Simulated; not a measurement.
**EuZnGe: which magnetic order is lowest**

A self-consistent run ends on one state, which hangs on the start. Several orders of EuZnGe are therefore started and their energies compared.

Method: PBE with U = 6 eV on Eu f; plane-wave spin-polarised DFT, collinear, default PAW files, self-consistent single point.

**1. The structure**

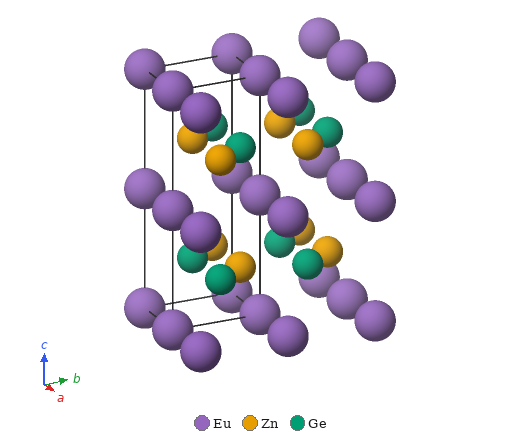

The starting structure, seen slightly off an axis (europium purple, zinc orange, germanium teal). 2×2×1 cells are drawn. Some periodic images of atoms are drawn too.

**2. Order 1, typed as ferro ++**

The density is converged from the given moments; the state reached depends on that start.

All moments start parallel, the simplest order.

input.yaml reads:

```yaml
crystal:
  lattice:
    - [4.2801082499, 0.0, 0.0]
    - [-2.140054125, 3.7066824754, 0.0]
    - [0.0, 0.0, 8.66232078]
  atoms:
    - { symbol: Eu, position: [0.0, 0.0, 0.5], spin: 7.0 }
    - { symbol: Eu, position: [0.0, 0.0, 0.0], spin: 7.0 }
    - { symbol: Zn, position: [0.66666667, 0.33333333, 0.75] }
    - { symbol: Zn, position: [0.33333333, 0.66666667, 0.25] }
    - { symbol: Ge, position: [0.66666667, 0.33333333, 0.25] }
    - { symbol: Ge, position: [0.33333333, 0.66666667, 0.75] }
magnetization:
  spin_polarized: true
kpoints:
  mp_grid: { grid: [10, 10, 6] }
hamiltonian:
  xc: pbe
  hubbard: { sites: [{ species: Eu, l: f, u_eff: 6.0 }] }
scf:
  occupations: { method: fermi_dirac, width: 0.1 }
  lower_state_search: "off"
checkpoint:
  write: ground.run
  compress: false
  write_wavefunctions: false
  write_every: 100000
```

Launch:

```console
dft run input.yaml --threads 4 --pin off --max-ram 8192MiB --backend cpu --events-out ev --progress --plain --runs-dir out
```

Numbers of over 12 decimals in the logs are rounded to 6 here.

The log of the run:

```text
Eu: projections on atomic orbitals take those of the free atom [Kr 4d10] 4f7 5s2 5p6 5d0 6s2, of charge +0.00 (hamiltonian.pseudopotentials.projection_atoms); the dataset's partial waves leave at most 1.0e-3 of an orbital's norm unspanned inside its sphere
Zn: projections on atomic orbitals take those of the free atom [Ar] 3d10 4s2, of charge +0.00 (hamiltonian.pseudopotentials.projection_atoms); the dataset's partial waves leave at most 6.8e-7 of an orbital's norm unspanned inside its sphere
Ge: projections on atomic orbitals take those of the free atom [Ar] 3d10 4s2 4p2, of charge +0.00 (hamiltonian.pseudopotentials.projection_atoms); the dataset's partial waves leave at most 1.2e-6 of an orbital's norm unspanned inside its sphere
Engine: dft, aarch64-unknown-linux-gnu
Pseudopotentials: kind: paw
Pseudopotential: Eu, paw, valence charge 17, recommended cutoff 420 eV (normal), Eu.paw
Pseudopotential: Zn, paw, valence charge 12, recommended cutoff 420 eV (normal), Zn.paw
Pseudopotential: Ge, paw, valence charge 14, recommended cutoff 420 eV (normal), Ge.paw
Functional definition: PBE
  parameter kappa = 0.804
  parameter beta = 0.066725
  exchange = pbe_x(kappa = kappa, mu = beta*pi^2/3)
  correlation = pbe_c(beta = beta)
Crystal: 6 atoms, lattice volume = 137.428 Å³
Basis set: ecut = 420 eV, 2663 PW (Γ)
Bands: 60, of which v1, the nominal top of the filled ones, is band 43 counted from 1 (42 counted from 0)
Symmetry: 24 space group operations
Space group: P63/mmc (ITA 194), of the structure as read, at distance tolerance 5.2e-5 Å
Magnetic group: BNS 194.263 (UNI 1493), of the structure as read, at distance tolerance 5.2e-5 Å
k-points: 56 of 600
Non-local potential: Eu, projectors of the file, l = 0: 3, l = 1: 2, l = 2: 2, l = 3: 3
Non-local potential: Zn, projectors of the file, l = 0: 2, l = 1: 2, l = 2: 3, l = 3: 1
Non-local potential: Ge, projectors of the file, l = 0: 2, l = 1: 2, l = 2: 3, l = 3: 1
PAW form: soft (Blöchl's): semilocal exchange-correlation on the pseudo side does not see the compensation charge
PAW one-centre angular grid: Eu, 590 points (default); XC on 64 Gauss nodes
PAW one-centre angular grid: Zn, 590 points (default); XC on 64 Gauss nodes
PAW one-centre angular grid: Ge, 590 points (default); XC on 64 Gauss nodes
Initial density: superposition of atomic densities (chi_scale 0.1, normalization cell)
Starting moments: Σ|m| = 14 μB on 2 of 6 sites
Initial wavefunctions: pseudopotential atomic-orbital guess
Functional: x = pbe(κ = 0.804, μ = 0.219515), c = pbe(β = 0.066725)
SCF iter   1: F=—  HF=-32760.876524 eV  |F-HF|=—  |Δ(HF+E_count)|=         —  Δρ=2.47e-1 (↑2.47e-1 ↓1.88e-1)  dr2=8.26e0  dr2_m=5.88e1  M=14.514 μB ∫|m|=14.930 μB  β_m=1.00  ethr=3.10e-3  ⟨swp⟩=6.1  Hψ=25861  notcnv=0  defer=5
preconditioner: auto → Kerker (q_TF=auto, 2.523 Å⁻¹)  [metal: Δε(μ)=0.011 eV  Ē_g=15.119 eV  σ=0.100 eV  W_gap=0.03  n_scr=36 (ndim 8)  ℏωp=28.7 eV  f_vac=0.000  D(μ)=2.50/eV (n_scr^D=10)]
spin=Collinear: Kerker preconditioning applied to the charge; magnetization (m = ρ↑ − ρ↓) channel mixes plain (no charge-response kernel on spin).
SCF iter   2: F=—  HF=-32745.201043 eV  |F-HF|=—  |Δ(HF+E_count)|=    1.57e1  Δρ=4.52e-2 (↑4.52e-2 ↓2.24e-2)  dr2=2.13e0  dr2_m=1.19e0  M=14.160 μB ∫|m|=14.590 μB  β_m=1.00  ethr=3.10e-3  ⟨swp⟩=3.5  Hψ=17322  notcnv=0  defer=567
SCF iter   3: F=—  HF=-32753.162028 eV  |F-HF|=—  |Δ(HF+E_count)|=    7.96e0  Δρ=1.22e-2 (↑1.22e-2 ↓8.53e-3)  dr2=7.26e-1  dr2_m=2.01e-2  M=14.120 μB ∫|m|=14.464 μB  β_m=1.00  ethr=2.48e-3  ⟨swp⟩=3.5  Hψ=12827  notcnv=0  defer=607
SCF iter   4: F=—  HF=-32756.740930 eV  |F-HF|=—  |Δ(HF+E_count)|=    3.58e0  Δρ=1.42e-2 (↑1.42e-2 ↓3.11e-3)  dr2=1.79e-1  dr2_m=6.02e-2  M=14.118 μB ∫|m|=14.413 μB  β_m=0.30  ethr=8.44e-4  ⟨swp⟩=4.4  Hψ=16955  notcnv=0  defer=597
SCF iter   5: F=—  HF=-32761.052850 eV  |F-HF|=—  |Δ(HF+E_count)|=    4.31e0  Δρ=5.26e-3 (↑2.25e-3 ↓5.26e-3)  dr2=5.11e-2  dr2_m=9.99e-3  M=14.136 μB ∫|m|=14.435 μB  β_m=1.00  ethr=2.08e-4  ⟨swp⟩=2.7  Hψ=12037  notcnv=0  defer=595
SCF iter   6: F=—  HF=-32762.499556 eV  |F-HF|=—  |Δ(HF+E_count)|=    1.45e0  Δρ=2.85e-3 (↑2.52e-3 ↓2.85e-3)  dr2=3.51e-2  dr2_m=3.93e-4  M=14.141 μB ∫|m|=14.430 μB  β_m=1.00  ethr=5.94e-5  ⟨swp⟩=2.5  Hψ=14197  notcnv=0  defer=595
SCF iter   7: F=—  HF=-32763.321926 eV  |F-HF|=—  |Δ(HF+E_count)|=   8.22e-1  Δρ=1.28e-3 (↑1.22e-3 ↓1.28e-3)  dr2=8.65e-4  dr2_m=1.58e-3  M=14.136 μB ∫|m|=14.418 μB  β_m=1.00  ethr=4.08e-5  ⟨swp⟩=2.6  Hψ=13512  notcnv=0  defer=595
SCF iter   8: F=—  HF=-32763.608150 eV  |F-HF|=—  |Δ(HF+E_count)|=   2.86e-1  Δρ=7.17e-4 (↑5.92e-4 ↓7.17e-4)  dr2=7.34e-4  dr2_m=2.19e-4  M=14.140 μB ∫|m|=14.426 μB  β_m=0.30  ethr=1.01e-6  ⟨swp⟩=2.8  Hψ=13855  notcnv=0  defer=591
Mixer restart at iter 8: flushing history
spin-set hold released at iteration 8 (site moments contracting): the magnetisation degrees of freedom join the quasi-Newton model from the next iteration; the mixer history was flushed
SCF iter   9: F=—  HF=-32763.731911 eV  |F-HF|=—  |Δ(HF+E_count)|=   1.24e-1  Δρ=8.50e-4 (↑5.58e-4 ↓8.50e-4)  dr2=5.26e-4  dr2_m=4.22e-4  M=14.140 μB ∫|m|=14.426 μB  β_m=0.64  ethr=8.53e-7  ⟨swp⟩=2.3  Hψ=11656  notcnv=0  defer=591
SCF iter  10: F=—  HF=-32763.855671 eV  |F-HF|=—  |Δ(HF+E_count)|=   1.24e-1  Δρ=5.62e-4 (↑5.62e-4 ↓4.59e-4)  dr2=8.19e-5  dr2_m=3.09e-4  M=14.140 μB ∫|m|=14.425 μB  β_m=0.82  ethr=6.11e-7  ⟨swp⟩=3.4  Hψ=16501  notcnv=0  defer=591
SCF iter  11: F=—  HF=-32763.855874 eV  |F-HF|=—  |Δ(HF+E_count)|=   2.03e-4  Δρ=1.18e-4 (↑6.97e-5 ↓1.18e-4)  dr2=4.26e-5  dr2_m=3.80e-6  M=14.141 μB ∫|m|=14.426 μB  β_m=0.85  ethr=9.53e-8  ⟨swp⟩=2.3  Hψ=11468  notcnv=0  defer=589
SCF iter  12: F=—  HF=-32763.855893 eV  |F-HF|=—  |Δ(HF+E_count)|=   1.86e-5  Δρ=2.05e-4 (↑2.05e-4 ↓2.80e-5)  dr2=4.39e-5  dr2_m=1.42e-5  M=14.141 μB ∫|m|=14.426 μB  β_m=0.67  ethr=4.95e-8  ⟨swp⟩=2.0  Hψ=11081  notcnv=0  defer=589
SCF iter  13: F=—  HF=-32763.855873 eV  |F-HF|=—  |Δ(HF+E_count)|=   1.97e-5  Δρ=5.14e-5 (↑5.14e-5 ↓1.76e-5)  dr2=5.41e-6  dr2_m=7.63e-7  M=14.141 μB ∫|m|=14.426 μB  β_m=0.84  ethr=4.95e-8  ⟨swp⟩=2.0  Hψ=8305  notcnv=0  defer=589
SCF iter  14: F=—  HF=-32763.855872 eV  |F-HF|=—  |Δ(HF+E_count)|=   8.88e-7  Δρ=9.08e-6 (↑9.08e-6 ↓7.02e-6)  dr2=5.02e-7  dr2_m=1.70e-8  M=14.141 μB ∫|m|=14.427 μB  β_m=0.80  ethr=6.29e-9  ⟨swp⟩=2.1  Hψ=9359  notcnv=0  defer=589
SCF iter  15: F=—  HF=-32763.855872 eV  |F-HF|=—  |Δ(HF+E_count)|=   1.14e-7  Δρ=7.56e-6 (↑7.56e-6 ↓7.44e-6)  dr2=1.70e-7  dr2_m=3.12e-10  M=14.141 μB ∫|m|=14.427 μB  β_m=0.69  ethr=5.84e-10  ⟨swp⟩=2.0  Hψ=10819  notcnv=0  defer=587
SCF iter  16: F=-32763.855872 eV  HF=-32763.855872 eV  |F-HF|=1.09e-8  |Δ(HF+E_count)|=   1.30e-8  Δρ=1.45e-6 (↑1.45e-6 ↓1.45e-6)  dr2=1.83e-8  dr2_m=3.19e-10  M=14.141 μB ∫|m|=14.427 μB  ethr=1.16e-10  ⟨swp⟩=13.9  Hψ=28021  notcnv=0
SCF 1 converged in 16 iterations: F = -32763.855872 eV  dr2 = 1.83e-8
  greatest PAW one-centre occupation: 1.000 electrons in one spin orbital (limit 2), on the Eu atom at site 1 (counted from 0), in its partial waves of l = 0
SCF converged after 16 iterations
Magnetization: 14.1413 μB (50.0707 up, 35.9293 down)
Absolute magnetization: 14.4289 μB (∫|ρ↑−ρ↓|, with the PAW one-centre terms)
Spin contamination: 0.0560 ħ² per cell (⟨S²⟩ above its minimum at these occupations)
Per-site moments (μB) at R_I (Å): [(6.923616, 1.355374), (6.923616, 1.355374), (0.000163417, 1.019338), (0.000163417, 1.019338), (-0.040394, 1.019338), (-0.040394, 1.019338)]
Free energy (F): -32763.855872 eV
Harris-Foulkes:  -32763.855872 eV  (|F-HF|=1.09e-8)
Internal energy: -32763.806971 eV  (E = F + TS)
E sigma→0 (E₀):  -32763.831421 eV
Entropy (-TS):   -0.048901 eV (-8.150 meV/atom)
Fermi energy:    10.617831 eV
--- Per-component energies (eV) ---
  E_band       = -162.433752
  E_kinetic    = 1190.797274
  E_local      = -11767.514208  (includes V_loc(G=0)·N_el)
  E_nonlocal   = 3011.585428
  E_hartree    = 4971.851926
  E_xc         = -782.970347
  E_vxc        = -642.810703  (∫ρ·V_xc dr)
  E_hubbard    = 0.287272  (on-site DFT+U / exact-exchange correction)
  E_vhub       = -41.260300  (the Hubbard potential's part of the band-sum identity)
  E_paw        = -20468.033671  (= ΣΔE_a)
  E_vpaw       = -1856.937019  (= ΣTr[D̂ρ^β])
  E_aug_tail   = 0.000017  (compensation charges beyond the density's cutoff)
  E_ewald      = -8919.810663
  E_smearing   = -0.048901  (= −TS)
  E_closure    = -0.000000  (closes the sum)
  Σ components = -32763.855872   (vs F -32763.855872, Δ=0.00e0)
Occupation matrices written to <dir>
```

The job ended after 48 s (4 threads of Arm Neoverse N1, shared host; peak memory 1.1 GiB; 2.9 min of CPU time).

In the SCF lines HF is the Harris–Foulkes energy and dr2 the Hartree energy of the density residual, in eV; the loop may stop once dr2 is under the threshold and the program's other checks hold. Hψ counts applications of the Hamiltonian.

Site moment by atom:

```
atom  site moment (μB)
 Eu1              6.92
 Eu2              6.92
 Zn3              0.00
 Zn4              0.00
 Ge5             -0.04
 Ge6             -0.04
```

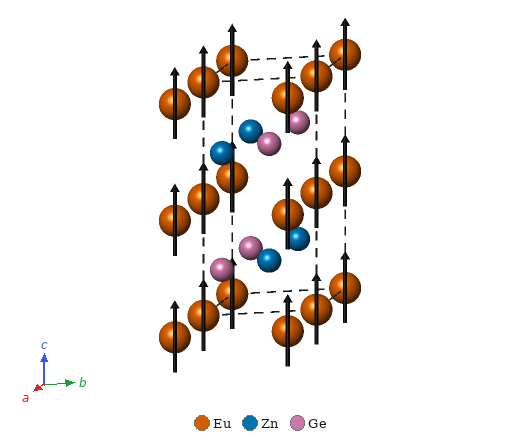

Site moment as arrows, the longest 6.92 μB. Up and down stand for the sign. Arrows give size and sign along the axis of quantisation, drawn up and down the page. 2×1×1 cells are drawn. Some periodic images of atoms are drawn too.

The run ends ferromagnetic, with moments up to 6.92 μB.

**3. Order 2, typed as antiferro +−**

Now an order with opposed moments, at the same cutoff and smearing.

input.yaml, as its differences from that of step 2:

```diff
@@ -7,3 +7,3 @@
     - { symbol: Eu, position: [0.0, 0.0, 0.5], spin: 7.0 }
-    - { symbol: Eu, position: [0.0, 0.0, 0.0], spin: 7.0 }
+    - { symbol: Eu, position: [0.0, 0.0, 0.0], spin: -7.0 }
     - { symbol: Zn, position: [0.66666667, 0.33333333, 0.75] }
```

The log of the run:

```text
[...]
Crystal: 6 atoms, lattice volume = 137.428 Å³
Basis set: ecut = 420 eV, 2663 PW (Γ)
Bands: 60, of which v1, the nominal top of the filled ones, is band 43 counted from 1 (42 counted from 0)
Symmetry: 12 space group operations
[...]
k-points: 72 of 600
[...]
Starting moments: Σ|m| = 14 μB on 2 of 6 sites
Starting magnetic order: altermagnet, g-wave, bulk spin-momentum locking; spin-degenerate planes through Γ normal to [0 0 1], [1 -1 0], [1 2 0], [2 1 0] of the run's lattice
[...]
SCF iter   1: F=—  HF=-32761.010620 eV  |F-HF|=—  |Δ(HF+E_count)|=         —  Δρ=2.20e-1 (↑2.20e-1 ↓2.20e-1)  dr2=8.34e0  dr2_m=5.88e1  M=0.000 μB ∫|m|=15.110 μB  β_m=1.00  ethr=3.10e-3  ⟨swp⟩=5.8  Hψ=34127  notcnv=0  defer=108
[...]
SCF iter  16: F=-32763.848787 eV  HF=-32763.848787 eV  |F-HF|=2.89e-8  |Δ(HF+E_count)|=   5.75e-9  Δρ=2.65e-6 (↑2.65e-6 ↓2.65e-6)  dr2=7.62e-8  dr2_m=1.26e-9  M=0.000 μB ∫|m|=14.387 μB  ethr=1.16e-10  ⟨swp⟩=16.1  Hψ=48347  notcnv=0
SCF 1 converged in 16 iterations: F = -32763.848787 eV  dr2 = 7.62e-8
[...]
SCF converged after 16 iterations
Magnetization: 0.0000 μB (43.0000 up, 43.0000 down)
Absolute magnetization: 14.3915 μB (∫|ρ↑−ρ↓|, with the PAW one-centre terms)
[...]
Per-site moments (μB) at R_I (Å): [(6.931727, 1.355374), (-6.931727, 1.355374), (1.1217116202594965e-9, 1.019338), (1.1217116747198686e-9, 1.019338), (-5.963770765146938e-9, 1.019338), (-5.963770546355686e-9, 1.019338)]
Free energy (F): -32763.848787 eV
[...]
Internal energy: -32763.801403 eV  (E = F + TS)
E sigma→0 (E₀):  -32763.825095 eV
Entropy (-TS):   -0.047384 eV (-7.897 meV/atom)
Fermi energy:    10.682303 eV
[...]
Occupation matrices written to <dir>
```

Run time: 59 s. Hardware: 4 threads; peak memory 1.3 GiB.

Site moment by atom:

```
atom  site moment (μB)
 Eu1              6.93
 Eu2             -6.93
 Zn3              0.00
 Zn4              0.00
 Ge5              0.00
 Ge6              0.00
```

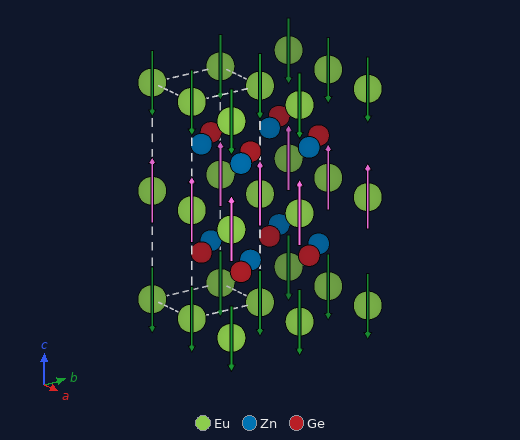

Site moment as arrows, the longest 6.93 μB. Up and down stand for the sign. Arrows give size and sign along the axis of quantisation, drawn up and down the page. The two directions have two colours. 2×2×1 cells are drawn. Some periodic images of atoms are drawn too.

The run ends antiferromagnetic, with moments up to 6.93 μB, 1.18 meV an atom above the first run in free energy.

**4. Start 3: antiferro q=(0,1/2,0) +−+−**

Wavevectors q are in fractions of the reciprocal vectors of the first cell as typed.

This order needs a doubled cell of 12 atoms.

input.yaml, the sections that differ from step 3:

```yaml
crystal:
  lattice:
    - [4.2801082499, 0.0, 0.0]
    - [-4.28010825, 7.4133649508, 0.0]
    - [0.0, 0.0, 8.66232078]
  atoms:
    - { symbol: Eu, position: [0.0, 0.0, 0.5], spin: 7.0 }
    - { symbol: Eu, position: [0.0, 0.5, 0.5], spin: -7.0 }
    - { symbol: Eu, position: [0.0, 0.0, 0.0], spin: 7.0 }
    - { symbol: Eu, position: [0.0, 0.5, 0.0], spin: -7.0 }
    - { symbol: Zn, position: [0.66666667, 0.166666665, 0.75] }
    - { symbol: Zn, position: [0.66666667, 0.666666665, 0.75] }
    - { symbol: Zn, position: [0.33333333, 0.333333335, 0.25] }
    - { symbol: Zn, position: [0.33333333, 0.833333335, 0.25] }
    - { symbol: Ge, position: [0.66666667, 0.166666665, 0.25] }
    - { symbol: Ge, position: [0.66666667, 0.666666665, 0.25] }
    - { symbol: Ge, position: [0.33333333, 0.333333335, 0.75] }
    - { symbol: Ge, position: [0.33333333, 0.833333335, 0.75] }
kpoints:
  mp_grid: { grid: [10, 5, 6] }
# magnetization, hamiltonian, scf, checkpoint: as in step 3
```

The log of the run:

```text
[...]
Crystal: 12 atoms, lattice volume = 274.855 Å³
Basis set: ecut = 420 eV, 5363 PW (Γ)
Bands: 120, of which v1, the nominal top of the filled ones, is band 86 counted from 1 (85 counted from 0)
Symmetry: 8 space group operations
[...]
k-points: 72 of 300
[...]
Starting moments: Σ|m| = 28 μB on 4 of 12 sites
[...]
Free energy (F): -65527.698415 eV
[...]
Internal energy: -65527.603188 eV  (E = F + TS)
E sigma→0 (E₀):  -65527.650802 eV
Entropy (-TS):   -0.095227 eV (-7.936 meV/atom)
Fermi energy:    10.684082 eV
[...]
Occupation matrices written to <dir>
[key lines of the parts left out:]
SCF converged after 17 iterations
Magnetization: 0.0000 μB (86.0000 up, 86.0000 down)
```

Wall time 2.1 min (4 threads); peak memory 3.7 GiB.

Site moment by atom:

```
atom  site moment (μB)
 Eu1              6.93
 Eu2             -6.93
 Eu3              6.93
 Eu4             -6.93
 Zn5              0.01
 Zn6             -0.01
 Zn7             -0.01
 Zn8              0.01
 Ge9             -0.01
Ge10              0.01
Ge11              0.01
Ge12             -0.01
```

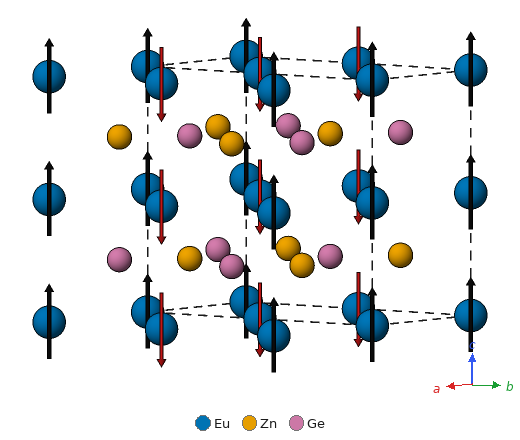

Site moment as arrows, the longest 6.93 μB. Up and down stand for the sign. Arrows give size and sign along the axis of quantisation, drawn up and down the page. The two directions have two colours. 2×1×1 cells are drawn. Some periodic images of atoms are drawn too.

The run ends antiferromagnetic, with moments up to 6.93 μB, 1.11 meV an atom above the first run in free energy.

**5. Start 4: antiferro q=(0,0,1/2) +−+−**

A self-consistent run from these starting moments shows which magnetic state they lead to.

This order needs a doubled cell of 12 atoms.

This run holds the same structure in another cell (b 8.560 → 4.280 Å, c 8.662 → 17.325 Å).

input.yaml, the sections that differ from step 4:

```yaml
crystal:
  lattice:
    - [4.2801082499, 0.0, 0.0]
    - [-2.140054125, 3.7066824754, 0.0]
    - [0.0, 0.0, 17.32464156]
  atoms:
    - { symbol: Eu, position: [0.0, 0.0, 0.25], spin: 7.0 }
    - { symbol: Eu, position: [0.0, 0.0, 0.75], spin: -7.0 }
    - { symbol: Eu, position: [0.0, 0.0, 0.0], spin: 7.0 }
    - { symbol: Eu, position: [0.0, 0.0, 0.5], spin: -7.0 }
    - { symbol: Zn, position: [0.66666667, 0.33333333, 0.375] }
    - { symbol: Zn, position: [0.66666667, 0.33333333, 0.875] }
    - { symbol: Zn, position: [0.33333333, 0.66666667, 0.125] }
    - { symbol: Zn, position: [0.33333333, 0.66666667, 0.625] }
    - { symbol: Ge, position: [0.66666667, 0.33333333, 0.125] }
    - { symbol: Ge, position: [0.66666667, 0.33333333, 0.625] }
    - { symbol: Ge, position: [0.33333333, 0.66666667, 0.375] }
    - { symbol: Ge, position: [0.33333333, 0.66666667, 0.875] }
kpoints:
  mp_grid: { grid: [10, 10, 3] }
# magnetization, hamiltonian, scf, checkpoint: as in step 4
```

The log of the run:

```text
[...]
Crystal: 12 atoms, lattice volume = 274.855 Å³
Basis set: ecut = 420 eV, 5367 PW (Γ)
Bands: 120, of which v1, the nominal top of the filled ones, is band 86 counted from 1 (85 counted from 0)
Symmetry: 12 space group operations
[...]
k-points: 28 of 300 (time reversal used)
[...]
Starting moments: Σ|m| = 28 μB on 4 of 12 sites
[...]
Free energy (F): -65527.706800 eV
[...]
Internal energy: -65527.612417 eV  (E = F + TS)
E sigma→0 (E₀):  -65527.659609 eV
Entropy (-TS):   -0.094383 eV (-7.865 meV/atom)
Fermi energy:    10.654904 eV
[...]
Occupation matrices written to <dir>
[key lines of the parts left out:]
SCF converged after 17 iterations
Magnetization: 0.0000 μB (86.0000 up, 86.0000 down)
```

Elapsed: 99 s, on 4 threads; peak memory 1.9 GiB; 6.4 min of CPU time.

The run ends antiferromagnetic, with moments up to 6.93 μB, 0.412 meV an atom above the first run in free energy.

(Continued in part 2 of 2.)

[Logs and program files are shortened in this print: banners, set-up blocks, solver, clock and traceback lines can be left out without a mark of their own.]

[Logs are printed without paths, hosts, clocks, repeated set-up lines and the standing remarks that a program may print on its own settings, such as how far it seeks lower states.]

[Hosts, paths, dates, database ids (printed as entryN), source tags and the programs' standing remarks are cut or masked in the printed files.]

[Where a cell is said to come from a database of computed structures, the database is the Materials Project.]
